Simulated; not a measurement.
# Al₂H (doublet): from Hartree-Fock to the top rungs at distance Al1–H3 = 1.619 Å, cc-pVDZ

How much of the correlation energy of Al₂H (doublet) does each wave-function method recover here?

Method: cc-pVDZ, core rule «outside noble gas», up to 10 orbitals frozen; program: unnamed code, Gaussian basis.

The runs, in order: UHF; CCSD(T) on ROHF; CCSD(T) on UHF; BCCD(T) on ROHF; CISD; CCSDT(Q) on ROHF; CCSDT(Q) on UHF; CASSCF and MRCISD+Q, 3 electrons in 3 orbitals; CASSCF and NEVPT2, 3 electrons in 3 orbitals; CASSCF and MRCISD+Q, 7 electrons in 9 orbitals; CASSCF and NEVPT2, 7 electrons in 9 orbitals.

15 further runs of the same task are left out: 13 that didn't finish, 2 set aside as unsound or not needed.

## Step 1: The system

The geometry derives from a PBE0/def2-TZVP stationary point (not a proven minimum). One bond is set to the value named and the two fragments are kept rigid.

3 atoms, charge 0, spin multiplicity 2.

Atoms are counted from 1 here; the program's logs count them from 0.

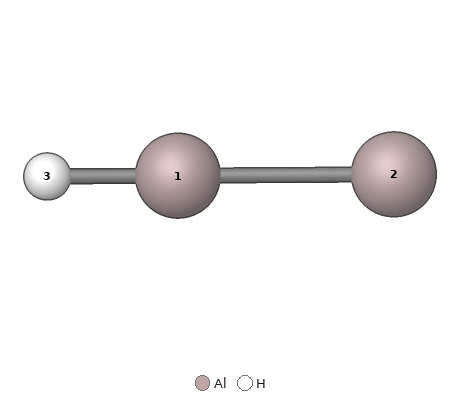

The structure; aluminium light grey, hydrogen white; atoms are numbered from 1 in the order of the file.

In the tables R marks a restricted open-shell determinant and U an unrestricted one; 'valence' is the active space of 7 electrons in 9 orbitals; 'pair' is the active space of 3 electrons in 3 orbitals; energies count from the table's Hartree-Fock row.

## Step 2: UHF

in.yaml

```yaml
crystal:
  periodic: [false, false, false]
  atoms:
    - {symbol: Al, position_ang: [0.000000, 0.000000, 0.352569]}
    - {symbol: Al, position_ang: [0.000000, 0.000000, -2.324369]}
    - {symbol: H, position_ang: [0.000000, 0.000000, 1.971799]}
basis:
  gaussian: {orbitals: cc-pVDZ}
magnetization: {spin_polarized: true, initial_magnetization: 1}
hamiltonian: {xc: hf}
output: {orbitals: {seedname: orbitals}}
```

Run with:

```bash
dft run in.yaml --threads 1 --pin off --events-out ev --progress --plain --max-ram 2393MiB
```

Standard output:

```text
Functional definition: HF
  name "HF"
  cite "Fock, Z. Phys. 61, 126 (1930) doi:10.1007/BF01340294"
  parent pbe
  exchange = exact_x
  correlation = 0
406 factors; integrals over basis functions are off by at most 1.0e-3 eV
mean field evaluation 1: about -13179.0714 eV, gradient 5.5e0 eV
mean field evaluation 2: about -13179.0725 eV, gradient 5.5e0 eV
mean field evaluation 4: about -13179.6827 eV, gradient 6.5e-1 eV
mean field evaluation 8: about -13179.7105 eV, gradient 1.3e-4 eV
mean field evaluation 16: about -13179.7461 eV, gradient 4.2e-2 eV
mean field evaluation 32: about -13179.1863 eV, gradient 2.6e0 eV
mean field evaluation 64: about -13179.7426 eV, gradient 1.0e-1 eV
mean field evaluation 96: about -13179.7107 eV, gradient 6.6e-2 eV
mean field evaluation 128: about -13179.7101 eV, gradient 6.0e-2 eV
mean field -13179.74652423 eV, -484.3467512123 hartree, gradient 2.9e-5 eV, S^2 1.095683; 3 other end points of the search recorded, 0 dependent functions left out
reference -13179.74652423 eV, -484.3467512123 hartree; 14, 13 occupied and 27, 28 virtual orbitals, 406 factors
Total energy: -13179.74652423 eV, -484.3467512123 hartree
```

It took 0.57 s on 1 thread of Intel Xeon Platinum 8488C, shared host.

From the report: ⟨S²⟩ of the determinant 1.096 (pure doublet: 0.75).

## Step 3: CCSD(T) on ROHF

in.yaml, as its differences from that of step 2:

```diff
@@ -8,4 +8,4 @@
   gaussian: {orbitals: cc-pVDZ}
-magnetization: {spin_polarized: true, initial_magnetization: 1}
-hamiltonian: {xc: hf}
-output: {orbitals: {seedname: orbitals}}
+magnetization: {spin_polarized: false, initial_magnetization: 1}
+correlation: {method: ccsd_t, electrons: outside_noble_gas}
+output: {forces: true}
```

Launched as before.

Standard output, cut to the lines that bear on the results:

```text
Functional definition: HF
  name "HF"
  cite "Fock, Z. Phys. 61, 126 (1930) doi:10.1007/BF01340294"
  parent pbe
[...]
406 factors; integrals over basis functions are off by at most 1.0e-3 eV
[...]
mean field -13179.64000019 eV, -484.3428365262 hartree, gradient 2.5e-6 eV, S^2 0.750000; 7 other end points of the search recorded, 0 dependent functions left out
[...]
determinant -13179.64000019 eV, -484.3428365262 hartree, with singles and doubles -13183.18850530 eV, -484.4732416836 hartree
determinant -13177.64869389 eV, -484.2696573695 hartree, with singles and doubles -13181.40682987 eV, -484.4077663192 hartree
determinant -13177.18021246 eV, -484.2524409944 hartree, with singles and doubles -13181.00246319 eV, -484.3929061180 hartree
determinant -13176.88413405 eV, -484.2415603135 hartree, with singles and doubles -13180.72189625 eV, -484.3825954730 hartree
10 core orbitals not correlated: weight in the atoms' cores, before any rotation towards them, 1.000 or more for the frozen orbitals, at most 0.000 for the correlated occupied ones
reference -13179.64000019 eV, -484.3428365262 hartree; 4, 3 occupied and 27, 28 virtual orbitals, 406 factors
second order -2.61418933 eV of doubles, -0.03176628 eV of singles
cycle   1  -3.54825577 eV  change    2.5e-4 eV  update   9.9e-4
[...]
cycle  10  -3.54819287 eV  change   -3.5e-7 eV  update   3.3e-7
perturbative correction -0.12713801 eV, -0.0046722356 hartree
[...]
Total energy: -13183.31533107 eV, -484.4779024448 hartree
Atom 0 at     0.000000     0.000000     0.352569 Å, force     0.000000     0.000000     0.120303 eV/Å
Atom 1 at     0.000000     0.000000    -2.324369 Å, force     0.000000     0.000000    -0.158711 eV/Å
Atom 2 at     0.000000     0.000000     1.971799 Å, force    -0.000000    -0.000000     0.038408 eV/Å
Dipole moment:    -0.000000    -0.000000     0.028656 e Å
```

Wall time 1.8 s (1 thread of Intel Xeon Platinum 8488C, shared host).

From the report: correlation -3.6753 eV; T1 0.023; largest double amplitude 0.08.

## Step 4: CCSD(T) on UHF

in.yaml, as its differences from that of step 3:

```diff
@@ -8,3 +8,3 @@
   gaussian: {orbitals: cc-pVDZ}
-magnetization: {spin_polarized: false, initial_magnetization: 1}
+magnetization: {spin_polarized: true, initial_magnetization: 1}
 correlation: {method: ccsd_t, electrons: outside_noble_gas}
```

The command is unchanged.

Standard output, cut to the lines that bear on the results:

```text
Functional definition: HF
  name "HF"
  cite "Fock, Z. Phys. 61, 126 (1930) doi:10.1007/BF01340294"
  parent pbe
[...]
406 factors; integrals over basis functions are off by at most 1.0e-3 eV
[...]
mean field -13179.74652423 eV, -484.3467512123 hartree, gradient 1.6e-6 eV, S^2 1.095670; 21 other end points of the search recorded, 0 dependent functions left out
determinant -13179.74652423 eV, -484.3467512123 hartree, with singles and doubles -13183.15919369 eV, -484.4721645019 hartree
determinant -13178.58233407 eV, -484.3039680133 hartree, with singles and doubles -13181.84212341 eV, -484.4237630617 hartree
determinant -13178.57218945 eV, -484.3035952051 hartree, with singles and doubles -13181.83145598 eV, -484.4233710411 hartree
determinant -13178.52717321 eV, -484.3019408888 hartree, with singles and doubles -13181.85181362 eV, -484.4241191703 hartree
[...]
10 core orbitals not correlated: weight in the atoms' cores, before any rotation towards them, 1.000 or more for the frozen orbitals, at most 0.000 for the correlated occupied ones
reference -13179.71044166 eV, -484.3454252025 hartree; 4, 3 occupied and 27, 28 virtual orbitals, 406 factors
second order -2.55609231 eV of doubles, -0.00000000 eV of singles
cycle   1  -3.47932448 eV  change    3.2e-6 eV  update   2.6e-6
[...]
cycle   3  -3.47932153 eV  change    7.7e-7 eV  update   7.8e-7
perturbative correction -0.12479179 eV, -0.0045860135 hartree
[...]
Total energy: -13183.31455498 eV, -484.4778739240 hartree
Atom 0 at     0.000000     0.000000     0.352569 Å, force    -0.000000    -0.000000     0.119926 eV/Å
Atom 1 at     0.000000     0.000000    -2.324369 Å, force    -0.000000     0.000000    -0.158113 eV/Å
Atom 2 at     0.000000     0.000000     1.971799 Å, force    -0.000000     0.000000     0.038187 eV/Å
Dipole moment:     0.000000    -0.000000     0.030447 e Å
```

It took 3.3 s on 1 thread of Intel Xeon Platinum 8488C, shared host.

From the report: ⟨S²⟩ of the determinant 0.780 (pure doublet: 0.75); correlation -3.6041 eV; T1 0.027; largest double amplitude 0.08.

## Step 5: BCCD(T) on ROHF

in.yaml, as its differences from that of step 4:

```diff
@@ -8,4 +8,3 @@
   gaussian: {orbitals: cc-pVDZ}
-magnetization: {spin_polarized: true, initial_magnetization: 1}
-correlation: {method: ccsd_t, electrons: outside_noble_gas}
-output: {forces: true}
+magnetization: {spin_polarized: false, initial_magnetization: 1}
+correlation: {method: bccd_t, electrons: outside_noble_gas}
```

The command is unchanged.

Standard output, cut to the lines that bear on the results:

```text
Functional definition: HF
  name "HF"
  cite "Fock, Z. Phys. 61, 126 (1930) doi:10.1007/BF01340294"
  parent pbe
[...]
406 factors; integrals over basis functions are off by at most 1.0e-3 eV
[...]
mean field -13179.64000019 eV, -484.3428365262 hartree, gradient 2.5e-6 eV, S^2 0.750000; 7 other end points of the search recorded, 0 dependent functions left out
[...]
determinant -13179.64000019 eV, -484.3428365262 hartree, with singles and doubles -13183.18850530 eV, -484.4732416836 hartree
determinant -13177.64869389 eV, -484.2696573695 hartree, with singles and doubles -13181.40682987 eV, -484.4077663192 hartree
determinant -13177.18021246 eV, -484.2524409944 hartree, with singles and doubles -13181.00246319 eV, -484.3929061180 hartree
determinant -13176.88413405 eV, -484.2415603135 hartree, with singles and doubles -13180.72189625 eV, -484.3825954730 hartree
10 core orbitals not correlated: weight in the atoms' cores, before any rotation towards them, 1.000 or more for the frozen orbitals, at most 0.000 for the correlated occupied ones
reference -13179.64000019 eV, -484.3428365262 hartree; 4, 3 occupied and 27, 28 virtual orbitals, 406 factors
second order -2.61418933 eV of doubles, -0.03176628 eV of singles
cycle   1  -3.54807505 eV  change    4.3e-4 eV  update   4.3e-3
[...]
cycle  10  -3.54592679 eV  change    7.3e-7 eV  update   5.3e-6
perturbative correction -0.12985642 eV, -0.0047721355 hartree
Total energy: -13183.31578340 eV, -484.4779190677 hartree
```

Wall time 1.3 s (1 thread of Intel Xeon Platinum 8488C, shared host).

From the report: correlation -3.6758 eV; largest double amplitude 0.08.

## Step 6: CISD

in.yaml, as its differences from that of step 5:

```diff
@@ -9,2 +9,2 @@
 magnetization: {spin_polarized: false, initial_magnetization: 1}
-correlation: {method: bccd_t, electrons: outside_noble_gas}
+correlation: {active_space: {ras: {orbitals: [3, 1, 27], electrons: 7, max_holes: 2, max_particles: 2}, fixed_orbitals: true}}
```

The command is unchanged.

Standard output:

```text
Functional definition: HF
  name "HF"
  cite "Fock, Z. Phys. 61, 126 (1930) doi:10.1007/BF01340294"
  parent pbe
  exchange = exact_x
  correlation = 0
406 factors; integrals over basis functions are off by at most 1.0e-3 eV
mean field evaluation 1: about -13179.0685 eV, gradient 7.2e0 eV
mean field evaluation 2: about -13179.0695 eV, gradient 7.2e0 eV
mean field evaluation 4: about -13179.6188 eV, gradient 9.0e-1 eV
mean field evaluation 8: about -13179.6400 eV, gradient 1.9e-2 eV
mean field evaluation 16: about -13179.6389 eV, gradient 2.2e-1 eV
mean field -13179.64000019 eV, -484.3428365262 hartree, gradient 2.5e-6 eV, S^2 0.750000; 4 other end points of the search recorded, 0 dependent functions left out
reference -13179.64000019 eV, -484.3428365262 hartree; 14, 13 occupied and 27, 28 virtual orbitals, 406 factors
state -13182.94436057 eV, -484.4642695305 hartree
Total energy: -13182.94436057 eV, -484.4642695305 hartree
```

Run time: 0.6 s. Hardware: 1 thread of Intel Xeon Platinum 8488C, shared host.

From the report: 5,302 determinants.

## Step 7: CCSDT(Q) on ROHF

in.yaml, as its differences from that of step 6:

```diff
@@ -9,2 +9,2 @@
 magnetization: {spin_polarized: false, initial_magnetization: 1}
-correlation: {active_space: {ras: {orbitals: [3, 1, 27], electrons: 7, max_holes: 2, max_particles: 2}, fixed_orbitals: true}}
+correlation: {method: ccsdt_q, electrons: outside_noble_gas}
```

Same command.

Standard output, cut to the lines that bear on the results:

```text
Functional definition: HF
  name "HF"
  cite "Fock, Z. Phys. 61, 126 (1930) doi:10.1007/BF01340294"
  parent pbe
[...]
742 factors; integrals over basis functions are off by at most 1.8e-7 eV
[...]
mean field -13179.64001707 eV, -484.3428371464 hartree, gradient 2.7e-6 eV, S^2 0.750000; 7 other end points of the search recorded, 0 dependent functions left out
[...]
determinant -13179.64001707 eV, -484.3428371464 hartree, with singles and doubles -13183.18853386 eV, -484.4732427331 hartree
determinant -13177.64870592 eV, -484.2696578114 hartree, with singles and doubles -13181.40684762 eV, -484.4077669716 hartree
determinant -13177.18022124 eV, -484.2524413171 hartree, with singles and doubles -13181.00249144 eV, -484.3929071560 hartree
determinant -13176.88415554 eV, -484.2415611031 hartree, with singles and doubles -13180.72193795 eV, -484.3825970054 hartree
10 core orbitals not correlated: weight in the atoms' cores, before any rotation towards them, 1.000 or more for the frozen orbitals, at most 0.000 for the correlated occupied ones
reference -13179.64001707 eV, -484.3428371464 hartree; 4, 3 occupied and 27, 28 virtual orbitals, 742 factors
second order -2.61422600 eV of doubles, -0.03176632 eV of singles
cycle   1  -3.25256597 eV  change   -6.1e-1 eV  update   9.2e-2
[...]
cycle  20  -3.71732012 eV  change   -3.0e-7 eV  update   1.9e-7
perturbative correction -0.00743166 eV, -0.0002731084 hartree
Total energy: -13183.36476885 eV, -484.4797192495 hartree
```

Run time: 4.3 s. Hardware: 1 thread of Intel Xeon Platinum 8488C, shared host.

From the report: correlation -3.7248 eV; T1 0.025; largest double amplitude 0.09.

## Step 8: CCSDT(Q) on UHF

in.yaml, as its differences from that of step 7:

```diff
@@ -8,3 +8,3 @@
   gaussian: {orbitals: cc-pVDZ}
-magnetization: {spin_polarized: false, initial_magnetization: 1}
+magnetization: {spin_polarized: true, initial_magnetization: 1}
 correlation: {method: ccsdt_q, electrons: outside_noble_gas}
```

Same command.

Standard output, cut to the lines that bear on the results:

```text
Functional definition: HF
  name "HF"
  cite "Fock, Z. Phys. 61, 126 (1930) doi:10.1007/BF01340294"
  parent pbe
[...]
742 factors; integrals over basis functions are off by at most 1.8e-7 eV
[...]
mean field -13179.74654444 eV, -484.3467519549 hartree, gradient 1.4e-6 eV, S^2 1.095682; 24 other end points of the search recorded, 0 dependent functions left out
determinant -13179.74654444 eV, -484.3467519549 hartree, with singles and doubles -13183.15922108 eV, -484.4721655086 hartree
determinant -13178.58236045 eV, -484.3039689826 hartree, with singles and doubles -13181.84214476 eV, -484.4237638463 hartree
determinant -13178.57221207 eV, -484.3035960366 hartree, with singles and doubles -13181.83147480 eV, -484.4233717327 hartree
determinant -13178.52719927 eV, -484.3019418465 hartree, with singles and doubles -13181.85183511 eV, -484.4241199604 hartree
[...]
determinant -13179.71045922 eV, -484.3454258476 hartree, with singles and doubles -13183.19017983 eV, -484.4733032214 hartree
determinant -13179.74654444 eV, -484.3467519549 hartree, with singles and doubles -13183.17990643 eV, -484.4729256812 hartree
determinant -13179.71045922 eV, -484.3454258476 hartree, with singles and doubles -13183.18979739 eV, -484.4732891671 hartree
10 core orbitals not correlated: weight in the atoms' cores, before any rotation towards them, 1.000 or more for the frozen orbitals, at most 0.000 for the correlated occupied ones
reference -13179.71045922 eV, -484.3454258476 hartree; 4, 3 occupied and 27, 28 virtual orbitals, 742 factors
second order -2.55612711 eV of doubles, -0.00000000 eV of singles
cycle   1  -3.15890084 eV  change   -6.0e-1 eV  update   9.3e-2
[...]
cycle  20  -3.64698637 eV  change   -4.1e-7 eV  update   2.4e-7
perturbative correction -0.00744255 eV, -0.0002735085 hartree
Total energy: -13183.36488814 eV, -484.4797236333 hartree
```

Wall time 7 s (1 thread of Intel Xeon Platinum 8488C, shared host).

From the report: ⟨S²⟩ of the determinant 0.780 (pure doublet: 0.75); correlation -3.6544 eV; T1 0.031; largest double amplitude 0.09.

## Step 9: CASSCF and MRCISD+Q, 3 electrons in 3 orbitals

in.yaml, as its differences from that of step 8:

```diff
@@ -8,3 +8,3 @@
   gaussian: {orbitals: cc-pVDZ}
-magnetization: {spin_polarized: true, initial_magnetization: 1}
-correlation: {method: ccsdt_q, electrons: outside_noble_gas}
+magnetization: {spin_polarized: false, initial_magnetization: 1}
+correlation: {method: fic_mrcisd_q, electrons: outside_noble_gas, active_space: {window: {electrons: 3, orbitals: 3}}}
```

The command is unchanged.

Standard output, cut to the lines that bear on the results:

```text
Functional definition: HF
  name "HF"
  cite "Fock, Z. Phys. 61, 126 (1930) doi:10.1007/BF01340294"
  parent pbe
[...]
406 factors; integrals over basis functions are off by at most 1.0e-3 eV
[...]
mean field -13179.64000019 eV, -484.3428365262 hartree, gradient 2.5e-6 eV, S^2 0.750000; 4 other end points of the search recorded, 0 dependent functions left out
reference -13179.64000019 eV, -484.3428365262 hartree; 14, 13 occupied and 27, 28 virtual orbitals, 406 factors
state -13180.07982946 eV, -484.3589999538 hartree
contracted CI cycle   1: correlation 0.00000000 eV, 0.0000000000 hartree, residual 1.01e1 eV
contracted CI cycle   2: correlation -2.77064538 eV, -0.1018193397 hartree, residual 1.88e0 eV
contracted CI cycle   3: correlation -2.90840857 eV, -0.1068820436 hartree, residual 6.79e-1 eV
contracted CI cycle   4: correlation -2.92653936 eV, -0.1075483378 hartree, residual 2.71e-1 eV
[...]
contracted CI cycle   5: correlation -3.04150587 eV, -0.1117732790 hartree, residual 1.01e-1 eV
contracted CI cycle   6: correlation -3.04187228 eV, -0.1117867444 hartree, residual 4.30e-2 eV
contracted CI cycle   7: correlation -3.04193569 eV, -0.1117890748 hartree, residual 1.79e-2 eV
contracted CI cycle   8: correlation -3.04194659 eV, -0.1117894752 hartree, residual 7.85e-3 eV
contracted CI cycle   9: correlation -3.04194871 eV, -0.1117895533 hartree, residual 3.32e-3 eV
contracted CI cycle  10: correlation -3.04194911 eV, -0.1117895678 hartree, residual 1.45e-3 eV
contracted CI cycle  11: correlation -3.04194917 eV, -0.1117895702 hartree, residual 5.68e-4 eV
state -13179.95845653 eV, -484.3545395806 hartree; corrected -13183.37340113 eV, -484.4800364802 hartree
state -13180.03455401 eV, -484.3573361118 hartree; corrected -13183.38780288 eV, -484.4805657346 hartree
WARN: the results are in doubt because another end's mean lies 0.045 eV lower, and its corrected mean 0.039 eV higher
Total energy: -13183.38780288 eV, -484.4805657346 hartree
In doubt: another end's mean lies 0.045 eV lower, and its corrected mean 0.039 eV higher
```

Wall time 1.6 s (1 thread of Intel Xeon Platinum 8488C, shared host).

From the report: 5 determinants; active occupations 1.97, 1.00, 0.03. Mind the lines of doubt at the end of the log.

## Step 10: CASSCF and NEVPT2, 3 electrons in 3 orbitals

in.yaml, as its differences from that of step 9:

```diff
@@ -9,2 +9,2 @@
 magnetization: {spin_polarized: false, initial_magnetization: 1}
-correlation: {method: fic_mrcisd_q, electrons: outside_noble_gas, active_space: {window: {electrons: 3, orbitals: 3}}}
+correlation: {method: sc_nevpt2, electrons: outside_noble_gas, active_space: {window: {electrons: 3, orbitals: 3}}}
```

The command is unchanged.

Standard output, cut to the lines that bear on the results:

```text
Functional definition: HF
  name "HF"
  cite "Fock, Z. Phys. 61, 126 (1930) doi:10.1007/BF01340294"
  parent pbe
[...]
406 factors; integrals over basis functions are off by at most 1.0e-3 eV
[...]
mean field -13179.64000019 eV, -484.3428365262 hartree, gradient 2.5e-6 eV, S^2 0.750000; 4 other end points of the search recorded, 0 dependent functions left out
reference -13179.64000019 eV, -484.3428365262 hartree; 14, 13 occupied and 27, 28 virtual orbitals, 406 factors
state -13180.07982946 eV, -484.3589999538 hartree
state -13180.07982946 eV, -484.3589999538 hartree; corrected -13182.30280256 eV, -484.4406927082 hartree
state -13180.03455401 eV, -484.3573361118 hartree
state -13180.03455401 eV, -484.3573361118 hartree; corrected -13182.23555856 eV, -484.4382215369 hartree
state -13180.07982946 eV, -484.3589999538 hartree; corrected -13182.30280256 eV, -484.4406927082 hartree
state -13179.95845653 eV, -484.3545395806 hartree
state -13179.95845653 eV, -484.3545395806 hartree; corrected -13182.26675086 eV, -484.4393678330 hartree
state -13180.07982946 eV, -484.3589999538 hartree; corrected -13182.30280256 eV, -484.4406927082 hartree
[...]
Total energy: -13182.30280256 eV, -484.4406927082 hartree
```

It took 1.2 s on 1 thread of Intel Xeon Platinum 8488C, shared host.

From the report: 2 determinants; active occupations 1.92, 1.00, 0.08.

[end of part 1 of 2]
